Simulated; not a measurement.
# As_C in C (Fd-3m), charge −1

How does the lattice of C (Fd-3m) respond to As_C at charge −1, and which states lie at the filling edge? The model is a cell of 128 host atoms with 1 C taken out and 1 As put in.

Program: an electronic-structure code. Level of theory: plane-wave PAW DFT, PBEsol; relaxation and single points of a defect supercell at fixed charge in a uniform background. Results are calculated unless marked as measured.

### Step 1. The structure

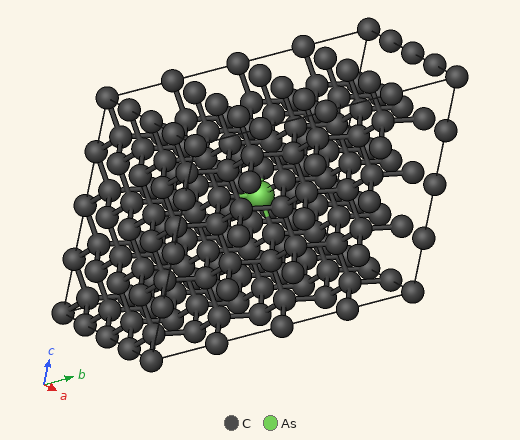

The starting structure, seen slightly off an axis (carbon dark grey, arsenic green). Bonds to atoms that aren't drawn are left out. Some periodic images of atoms are drawn too.

The cell holds 128 atoms: 127 C and 1 As. Its edges and angles: a = 10.052 Å, b = 10.052 Å, c = 10.052 Å, α = 60.0°, β = 60.0°, γ = 60.0°. It derives from C (space group Fd-3m). Nearest the centre at fractional (0.500, 0.500, 0.500): As85 at 0.00 Å, C86 at 1.54 Å, C54 at 1.54 Å, C78 at 1.54 Å, C84 at 1.54 Å, C53 at 2.51 Å, C55 at 2.51 Å, C83 at 2.51 Å. The cell carries charge −1.

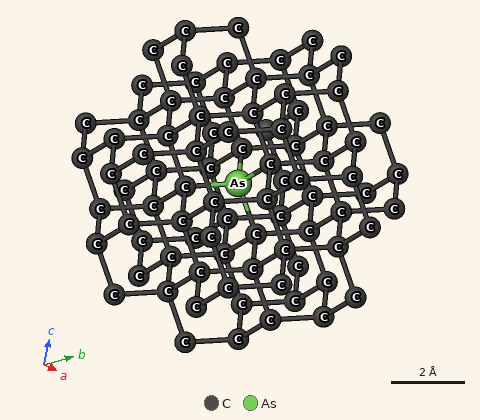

The atoms within 5 Å of the centre.

The host's dielectric constants go in as inputs: 5.87 for the electrons alone, 5.87 with the ions, from a response run on this crystal (DFPT, PBEsol) at that run's own cell.

The cell's shortest repeat is 10.1 Å.

### Step 2. Relaxation, PBEsol

Random displacements of about 0.05 Å break the site symmetry at the start, so that the relaxation can reach a distorted minimum if there is one. Forces are taken at one point at (¼, ¼, ¼). The cell holds 1 electron more than the neutral one, with a uniform background that keeps it neutral on the whole.

File qm1.relax/input.yaml:

```yaml
crystal:
  lattice:
    - [0.0, 7.10752372, 7.10752372]
    - [7.10752372, 0.0, 7.10752372]
    - [7.10752372, 7.10752372, 0.0]
  atoms:
    - { symbol: C, position: [0.0, 0.0, 0.0] }
    - { symbol: C, position: [0.0625, 0.0625, 0.0625] }
[... 19 atom lines left out ...]
    - { symbol: C, position: [0.0625, 0.5625, 0.5625] }
[... 1 atom line left out ...]
    - { symbol: C, position: [0.0625, 0.5625, 0.8125] }
[... 21 atom lines left out ...]
    - { symbol: C, position: [0.3125, 0.3125, 0.5625] }
    - { symbol: C, position: [0.25, 0.25, 0.75] }
    - { symbol: C, position: [0.3125, 0.3125, 0.8125] }
[... 3 atom lines left out ...]
    - { symbol: C, position: [0.3125, 0.5625, 0.3125] }
    - { symbol: C, position: [0.25, 0.5, 0.5] }
    - { symbol: C, position: [0.3125, 0.5625, 0.5625] }
    - { symbol: C, position: [0.25, 0.5, 0.75] }
    - { symbol: C, position: [0.3125, 0.5625, 0.8125] }
[... 2 atom lines left out ...]
    - { symbol: C, position: [0.25, 0.75, 0.25] }
    - { symbol: C, position: [0.3125, 0.8125, 0.3125] }
    - { symbol: C, position: [0.25, 0.75, 0.5] }
    - { symbol: C, position: [0.3125, 0.8125, 0.5625] }
    - { symbol: C, position: [0.25, 0.75, 0.75] }
[... 6 atom lines left out ...]
    - { symbol: C, position: [0.5625, 0.0625, 0.5625] }
[... 1 atom line left out ...]
    - { symbol: C, position: [0.5625, 0.0625, 0.8125] }
[... 3 atom lines left out ...]
    - { symbol: C, position: [0.5625, 0.3125, 0.3125] }
    - { symbol: C, position: [0.5, 0.25, 0.5] }
    - { symbol: C, position: [0.5625, 0.3125, 0.5625] }
    - { symbol: C, position: [0.5, 0.25, 0.75] }
    - { symbol: C, position: [0.5625, 0.3125, 0.8125] }
[... 1 atom line left out ...]
    - { symbol: C, position: [0.5625, 0.5625, 0.0625] }
    - { symbol: C, position: [0.5, 0.5, 0.25] }
    - { symbol: C, position: [0.5625, 0.5625, 0.3125] }
    - { symbol: As, position: [0.5, 0.5, 0.5] }
    - { symbol: C, position: [0.5625, 0.5625, 0.5625] }
    - { symbol: C, position: [0.5, 0.5, 0.75] }
    - { symbol: C, position: [0.5625, 0.5625, 0.8125] }
[... 1 atom line left out ...]
    - { symbol: C, position: [0.5625, 0.8125, 0.0625] }
    - { symbol: C, position: [0.5, 0.75, 0.25] }
    - { symbol: C, position: [0.5625, 0.8125, 0.3125] }
    - { symbol: C, position: [0.5, 0.75, 0.5] }
    - { symbol: C, position: [0.5625, 0.8125, 0.5625] }
[... 7 atom lines left out ...]
    - { symbol: C, position: [0.8125, 0.0625, 0.5625] }
[... 4 atom lines left out ...]
    - { symbol: C, position: [0.75, 0.25, 0.25] }
    - { symbol: C, position: [0.8125, 0.3125, 0.3125] }
    - { symbol: C, position: [0.75, 0.25, 0.5] }
    - { symbol: C, position: [0.8125, 0.3125, 0.5625] }
    - { symbol: C, position: [0.75, 0.25, 0.75] }
[... 2 atom lines left out ...]
    - { symbol: C, position: [0.8125, 0.5625, 0.0625] }
    - { symbol: C, position: [0.75, 0.5, 0.25] }
    - { symbol: C, position: [0.8125, 0.5625, 0.3125] }
    - { symbol: C, position: [0.75, 0.5, 0.5] }
[... 5 atom lines left out ...]
    - { symbol: C, position: [0.75, 0.75, 0.25] }
[... 4 atom lines left out ...]
    - { symbol: C, position: [0.8125, 0.8125, 0.8125] }
  host:
    repeats: [4, 4, 4]
    atoms:
      - { symbol: C, position: [0.0, 0.0, 0.0] }
      - { symbol: C, position: [0.25, 0.25, 0.25] }
total_charge: -1
basis:
  ecutwfc: 420
  xc_grid: 2
hamiltonian:
  xc: pbesol
  pseudopotentials: { kind: paw, paw: { folder: soft_1 }, xc_functional: pbe }
kpoints:
  mp_grid: { grid: [1, 1, 1], shift: [0.25, 0.25, 0.25] }
scf:
  occupations: { method: fixed }
  max_iter: 80
output:
  forces: true
  charged_corrections:
    epsilon: 5.87
    static_epsilon: 5.87
    defect_position: [0.5, 0.5, 0.5]
relax:
  f_tol: 0.02
  max_steps: 80
  random_displacement: { amplitude: 0.05, seed: 2109 }
checkpoint:
  write: "../qm1.relax.run"
  compress: false
  write_wavefunctions: true
  write_every: 100000
```

Started as:

```sh
$ dft run input.yaml --threads 4 --pin off --max-ram 7536MiB --backend cpu --events-out ev --progress --plain --runs-dir out
```

Numbers of over 12 decimals in the logs are rounded to 6 here.

The program printed:

```text
[... repeated set-up lines and file paths are left out, and long positions are rounded to six places ...]
Engine: dft, aarch64-unknown-linux-gnu
Pseudopotentials: kind: paw
Pseudopotential: C, paw, valence charge 4, recommended cutoff 420 eV (normal), soft_1/C.paw
Pseudopotential: As, paw, valence charge 15, recommended cutoff 420 eV (normal), soft_1/As.paw
Functional definition: PBEsol
  exchange = pbesol_x
  correlation = pbesol_c
Crystal: 128 atoms, lattice volume = 718.100 Å³
Basis set: ecut = 420 eV, 14163 PW (Γ), exchange–correlation on 144×144×144 points (8 copies of the dense FFT grid, shifted against one another)
Bands: 390, of which v1, the nominal top of the filled ones, is band 262 counted from 1 (261 counted from 0)
Symmetry: 1 space group operations
k-points: 1
Non-local potential: C, projectors of the file, l = 0: 2, l = 1: 2, l = 2: 1
Non-local potential: As, projectors of the file, l = 0: 2, l = 1: 2, l = 2: 3, l = 3: 1
PAW form: soft (Blöchl's): semilocal exchange-correlation on the pseudo side does not see the compensation charge
PAW frozen core: C, regenerated for the run's functional, and the local potential with it (the file was generated under x = pbe(κ = 0.804, μ = 0.219515), c = pbe(β = 0.066725))
PAW frozen core: As, regenerated for the run's functional, and the local potential with it (the file was generated under x = pbe(κ = 0.804, μ = 0.219515), c = pbe(β = 0.066725))
PAW one-centre angular grid: C, 110 points (default); XC on 64 Gauss nodes
PAW one-centre angular grid: As, 590 points (default); XC on 64 Gauss nodes
Initial density: superposition of atomic densities (chi_scale 0.1, normalization cell, long waves kept (reshape's long-wave potential 0.21 eV rms))
Initial wavefunctions: pseudopotential atomic-orbital guess
Functional: x = pbesol(κ = 0.804, μ = 0.123457), c = pbesol(β = 0.046)
SCF iter   1: F=—  HF=-36135.198228 eV  |F-HF|=—  |Δ(HF+E_count)|=         —  Δρ=1.43e-1  dr2=1.05e2  ethr=3.10e-3  ⟨swp⟩=4.0  Hψ=1317  notcnv=0  defer=120
preconditioner: auto → Resta (q_TF=auto, 2.589 Å⁻¹)  ε∞=4.3  [insulator: Δε(μ)=0.069 eV  Ē_g=17.255 eV  n_scr=180 (ndim 8)  ℏωp=31.4 eV  f_vac=0.000  ε∞_Penn≈4.3]
SCF iter   2: F=—  HF=-36106.742234 eV  |F-HF|=—  |Δ(HF+E_count)|=    2.85e1  Δρ=7.67e-2  dr2=3.06e1  ethr=3.10e-3  ⟨swp⟩=3.0  Hψ=669  notcnv=0  defer=120
SCF iter   3: F=—  HF=-36095.525904 eV  |F-HF|=—  |Δ(HF+E_count)|=    1.12e1  Δρ=1.42e-2  dr2=3.87e0  ethr=3.10e-3  ⟨swp⟩=3.0  Hψ=540  notcnv=0  defer=124
SCF iter   4: F=—  HF=-36094.990636 eV  |F-HF|=—  |Δ(HF+E_count)|=   5.35e-1  Δρ=5.09e-3  dr2=1.14e-1  ethr=7.39e-4  ⟨swp⟩=3.0  Hψ=666  notcnv=0  defer=126
SCF iter   5: F=—  HF=-36095.039345 eV  |F-HF|=—  |Δ(HF+E_count)|=   4.87e-2  Δρ=1.50e-3  dr2=1.14e-2  ethr=2.17e-5  ⟨swp⟩=3.0  Hψ=536  notcnv=0  defer=126
SCF iter   6: F=—  HF=-36095.043612 eV  |F-HF|=—  |Δ(HF+E_count)|=   4.27e-3  Δρ=2.77e-4  dr2=4.49e-4  ethr=2.18e-6  ⟨swp⟩=3.0  Hψ=535  notcnv=0  defer=126
SCF iter   7: F=—  HF=-36095.043155 eV  |F-HF|=—  |Δ(HF+E_count)|=   4.57e-4  Δρ=7.68e-5  dr2=4.12e-5  ethr=8.57e-8  ⟨swp⟩=2.0  Hψ=652  notcnv=0  defer=126
SCF iter   8: F=-36095.043159 eV  HF=-36095.043160 eV  |F-HF|=6.61e-7  |Δ(HF+E_count)|=   4.77e-6  Δρ=1.94e-5  dr2=2.31e-6  ethr=1.91e-9  ⟨swp⟩=4.0  Hψ=1025  notcnv=0
SCF 1 converged in 8 iterations: F = -36095.043159 eV  dr2 = 2.31e-6
  greatest PAW one-centre occupation: 1.000 electrons in one spin orbital (limit 2), on the As atom at site 84 (counted from 0), in its partial waves of l = 2
relax step   1: F+E_penalty+E_count = -36095.04315908 eV  Δ(F+E_penalty+E_count) = +0.000e0 eV  max|allowed force component| = 1.136e1 eV/Å  Δτ_max = 0.0000 Å  (8 SCF iters, dr2 threshold 1.00e-5 eV, accepted)
[... the SCF cycles and remarks between the steps are left out from here to the last step ...]
relax step   2: F+E_penalty+E_count = -36104.69537350 eV  Δ(F+E_penalty+E_count) = -9.652e0 eV  max|allowed force component| = 4.861e0 eV/Å  Δτ_max = 0.1321 Å  (6 SCF iters, dr2 threshold 1.00e-4 eV, accepted)
relax step   3: F+E_penalty+E_count = -36107.00378527 eV  Δ(F+E_penalty+E_count) = -2.308e0 eV  max|allowed force component| = 6.598e-1 eV/Å  Δτ_max = 0.1022 Å  (6 SCF iters, dr2 threshold 1.00e-4 eV, accepted)
relax step   4: F+E_penalty+E_count = -36107.09212932 eV  Δ(F+E_penalty+E_count) = -8.834e-2 eV  max|allowed force component| = 1.078e0 eV/Å  Δτ_max = 0.0950 Å  (5 SCF iters, dr2 threshold 2.72e-5 eV, accepted)
relax step   5: F+E_penalty+E_count = -36107.17298995 eV  Δ(F+E_penalty+E_count) = -8.086e-2 eV  max|allowed force component| = 5.379e-1 eV/Å  Δτ_max = 0.0219 Å  (4 SCF iters, dr2 threshold 7.26e-5 eV, accepted)
relax step   6: F+E_penalty+E_count = -36106.71854618 eV  Δ(F+E_penalty+E_count) = +4.544e-1 eV  max|allowed force component| = 1.955e0 eV/Å  Δτ_max = 0.0929 Å  (5 SCF iters, dr2 threshold 7.20e-5 eV, rejected (line search))
relax step   7: F+E_penalty+E_count = -36107.20704771 eV  Δ(F+E_penalty+E_count) = -3.406e-2 eV  max|allowed force component| = 1.968e-1 eV/Å  Δτ_max = 0.0247 Å  (7 SCF iters, accepted)
relax step   8: F+E_penalty+E_count = -36107.21218105 eV  Δ(F+E_penalty+E_count) = -5.133e-3 eV  max|allowed force component| = 8.660e-2 eV/Å  Δτ_max = 0.0144 Å  (5 SCF iters, dr2 threshold 5.18e-6 eV, accepted)
relax step   9: F+E_penalty+E_count = -36107.21322537 eV  Δ(F+E_penalty+E_count) = -1.044e-3 eV  max|allowed force component| = 2.914e-2 eV/Å  Δτ_max = 0.0039 Å  (4 SCF iters, dr2 threshold 1.00e-6 eV, accepted)
relax step  10: F+E_penalty+E_count = -36107.21326801 eV  Δ(F+E_penalty+E_count) = -4.264e-5 eV  max|allowed force component| = 2.890e-2 eV/Å  Δτ_max = 0.0041 Å  (5 SCF iters, accepted)
SCF iter   1: F=—  HF=-36107.214203 eV  |F-HF|=—  |Δ(HF+E_count)|=         —  Δρ=1.33e-4  dr2=1.25e-4  ethr=2.16e-7  ⟨swp⟩=5.0  Hψ=732  notcnv=0  defer=126
SCF iter   2: F=—  HF=-36107.214161 eV  |F-HF|=—  |Δ(HF+E_count)|=   4.26e-5  Δρ=6.13e-5  dr2=1.58e-5  ethr=2.39e-8  ⟨swp⟩=2.0  Hψ=448  notcnv=0  defer=123
SCF iter   3: F=—  HF=-36107.213457 eV  |F-HF|=—  |Δ(HF+E_count)|=   7.04e-4  Δρ=1.59e-5  dr2=1.36e-6  ethr=3.02e-9  ⟨swp⟩=2.0  Hψ=529  notcnv=0  defer=123
SCF iter   4: F=-36107.213456 eV  HF=-36107.213456 eV  |F-HF|=3.34e-8  |Δ(HF+E_count)|=   3.29e-7  Δρ=3.28e-6  dr2=5.48e-8  ethr=1.91e-11  ⟨swp⟩=3.0  Hψ=1238  notcnv=0
SCF 11 converged in 4 iterations: F = -36107.213456 eV  dr2 = 5.48e-8
relax step  11: F+E_penalty+E_count = -36107.21345621 eV  Δ(F+E_penalty+E_count) = -1.882e-4 eV  max|allowed force component| = 6.853e-3 eV/Å  Δτ_max = 0.0015 Å  (4 SCF iters, accepted)
NSCF: frozen V_eff on 1 k-points
the band table was solved once a step of the walk had ended and its energy, with any forces and stress, was formed, with the checks that follow a solve (1802 applications of the Hamiltonian). They found nothing against the state; [...]
SCF converged after 4 iterations
Free energy (F): -36107.213456 eV
Harris-Foulkes:  -36107.213456 eV  (|F-HF|=3.34e-8)
Internal energy: -36107.213456 eV  (E = F + TS)
E sigma→0 (E₀):  -36107.213456 eV
Fermi energy:    17.907726 eV
--- Per-component energies (eV) ---
  E_band       = 2213.045791
  E_kinetic    = 11622.612877
  E_local      = -8988.738153  (includes V_loc(G=0)·N_el)
  E_nonlocal   = 2538.767223
  E_hartree    = 2867.173486
  E_xc         = -6127.406695
  E_vxc        = -7580.249795  (∫ρ·V_xc dr)
  E_paw        = -14180.403163  (= ΣΔE_a)
  E_vpaw       = -1113.702080  (= ΣTr[D̂ρ^β])
  E_aug_tail   = 0.002588  (compensation charges beyond the density's cutoff)
  E_ewald      = -23842.867812
  E_core_change = 3.646192  (= ΣΔE_core)
  E_smearing   = -0.000000  (= −TS)
  E_closure    = -0.000000  (closes the sum)
  E_deformation_potential = -22.092026  (in the stress; not in F)
  Σ components = -36107.213456   (vs F -36107.213456, Δ=0.00e0)
--- Forces (eV/Å), atoms counted from 1 ---
  atom   1  C     -0.00031193     0.00077869     0.00014111
  atom   2  C      0.00027116     0.00030307    -0.00040545
  [... 50 atoms left out ...]
  atom  53  C     -0.00606517    -0.00178473    -0.00147555
  atom  54  C     -0.00360607     0.00158735    -0.00014708
  atom  55  C      0.00318369    -0.00005063    -0.00173549
  [... 5 atoms left out ...]
  atom  61  C      0.00380460    -0.00205848     0.00050511
  [... 16 atoms left out ...]
  atom  78  C      0.00507943    -0.00217102     0.00087506
  atom  79  C      0.00111951    -0.00069590    -0.00138430
  [... 4 atoms left out ...]
  atom  84  C     -0.00263874    -0.00359385     0.00277133
  atom  85  As     0.00232570     0.00685377    -0.00433447
  atom  86  C     -0.00238191     0.00125923    -0.00058132
  atom  87  C      0.00247427    -0.00038113    -0.00030028
  [... 41 atoms left out ...]
  max |Σ_I F_I| component: 1.27e-4 eV/Å
--- Charged-cell corrections in eV (Makov–Payne, q = -1.000 e, ε = 5.870) ---
  F (periodic)     = -36107.213456  (uncorrected; the corrections below are reported, never added to it)
  E_corr1          = +0.395605  (monopole, q²α_M/2εL)
  F Makov-Payne    = -36106.817851  (F + E_corr1; no measured alignment; for a localised charge, not one spread in a band: unchecked)
  no potential alignment in this run, which stands beside a crystal: run the host's input off dft write-host-input, and read the two finished runs by dft place-levels (neither reads a slab, a wire or a sheet, whose cell leaves a vacuum)
--- Band table (eV) ---
  k-point 0: bands = ["-21.8927", "-21.8926", "-21.7702", "-21.7623", [... 382 left out ...] "24.6342", "24.7106", "24.7106", "24.7149"]
--- Relaxed structure (11 steps of the walk, 10 accepted, 0 SCFs on fresh bases) ---
  F+E_penalty+E_count = -36107.21345621 eV   max|allowed force component| = 6.853e-3 eV/Å
  atoms:
    - { symbol: C, position: [-0.000242, 7.82339386065295e-5, 0.000674] }
    - { symbol: C, position: [0.062404, 0.062722, 0.063316] }
    [... 50 atoms left out ...]
    - { symbol: C, position: [0.244364, 0.501466, 0.502066] }
    - { symbol: C, position: [0.278828, 0.575953, 0.576535] }
    - { symbol: C, position: [0.241394, 0.502974, 0.755936] }
    [... 5 atoms left out ...]
    - { symbol: C, position: [0.241394, 0.755345, 0.503568] }
    [... 16 atoms left out ...]
    - { symbol: C, position: [0.575639, 0.279144, 0.576522] }
    - { symbol: C, position: [0.502667, 0.241702, 0.755935] }
    [... 4 atoms left out ...]
    - { symbol: C, position: [0.575612, 0.575918, 0.279781] }
    - { symbol: As, position: [0.494559, 0.494887, 0.495477] }
    - { symbol: C, position: [0.568423, 0.568750, 0.569347] }
    - { symbol: C, position: [0.499706, 0.500018, 0.753703] }
    [... 41 atoms left out ...]
```

Wall time 2.5 min (4 threads of Arm Neoverse V1, shared host); peak memory 1.9 GiB.

The steps of the relaxation:

```
step  energy less that of the first step (eV)  largest force component (eV/Å)
   1                                   0.0000                         11.3638
   2                                  -9.6522                          4.8613
   3                                 -11.9606                          0.6598
   4                                 -12.0490                          1.0780
   5                                 -12.1298                          0.5379
   6                                 -11.6754                          1.9550
   7                                 -12.1639                          0.1968
   8                                 -12.1690                          0.0866
   9                                 -12.1701                          0.0291
  10                                 -12.1701                          0.0289
  11                                 -12.1703                          0.0069
```

Relaxation step 6 was tried and not accepted.

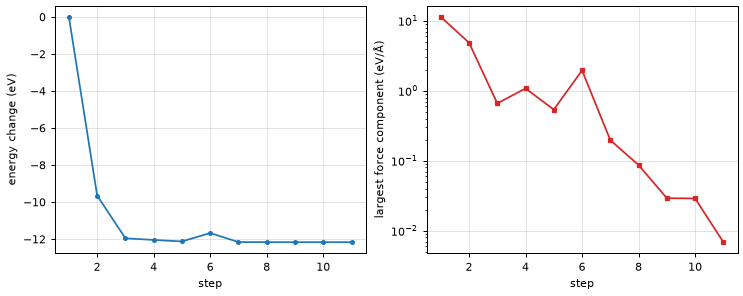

Energy and largest force along the relaxation.

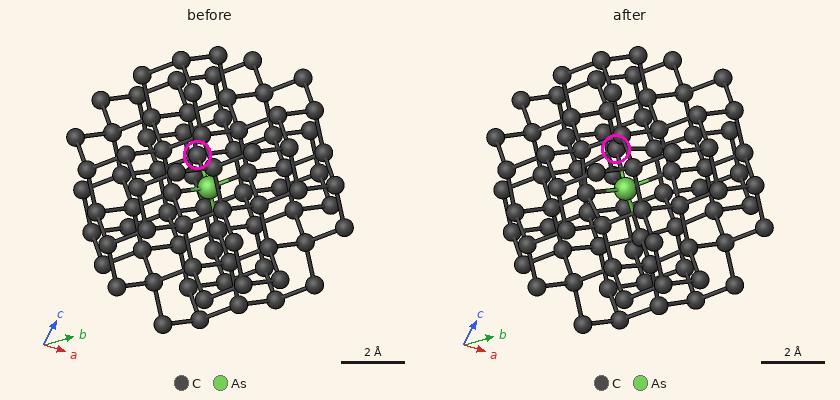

Before and after: the atoms that start within 5 Å of the centre. C54, which moves most, is ringed if it is among them.

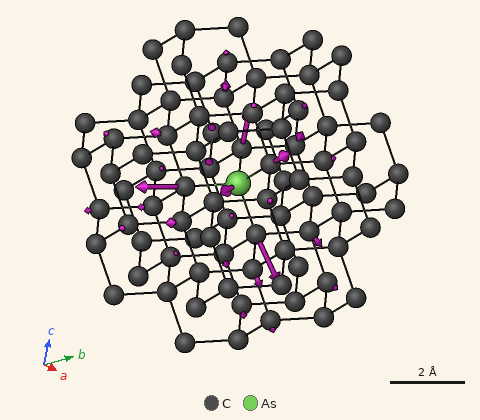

Displacements in the relaxation from the typed sites near the centre, exaggerated, the mean shift taken out; the longest in the cell stands for 0.28 Å.

The atoms that moved most (Å, from the sites as typed, ahead of the random displacement, the mean shift of all atoms taken out):

```
atom      dx      dy      dz  length
 C54   0.190  -0.143  -0.143   0.277
 C78  -0.143   0.190  -0.143   0.277
 C84  -0.143  -0.143   0.190   0.277
 C86   0.088   0.087   0.087   0.152
As85  -0.074  -0.074  -0.074   0.128
 C79  -0.022   0.058  -0.039   0.073
C109  -0.039   0.058  -0.022   0.073
 C61   0.058  -0.039  -0.022   0.073
```

The largest force component ends at 0.0069 eV/Å, within the tolerance of 0.02 eV/Å. The energy fell by 12.17 eV, counted from the randomly displaced start.

Neighbours of As85 at the end:

```
atom  distance (Å)
 C84         1.777
 C54         1.778
 C78         1.778
 C86         1.819
 C53         2.450
 C83         2.451
 C77         2.451
 C91         2.584
 C61         2.585
C115         2.585
 C55         2.585
 C79         2.585
C109         2.585
```

(Part 1 of 2 ends here.)

[Logs are printed without paths, hosts, clocks, repeated set-up lines and the standing remarks that a program may print on its own settings, such as how far it seeks lower states.]

[Hosts, paths, dates, database ids (printed as entryN), source tags and the programs' standing remarks are cut or masked in the printed files.]

[A defect's name tells the site on which it was built; relaxed atoms can leave that site.]

[For some hosts the program warned that the k-mesh of the response run may be too coarse for force constants and the static dielectric constant; such warnings are not shown here.]
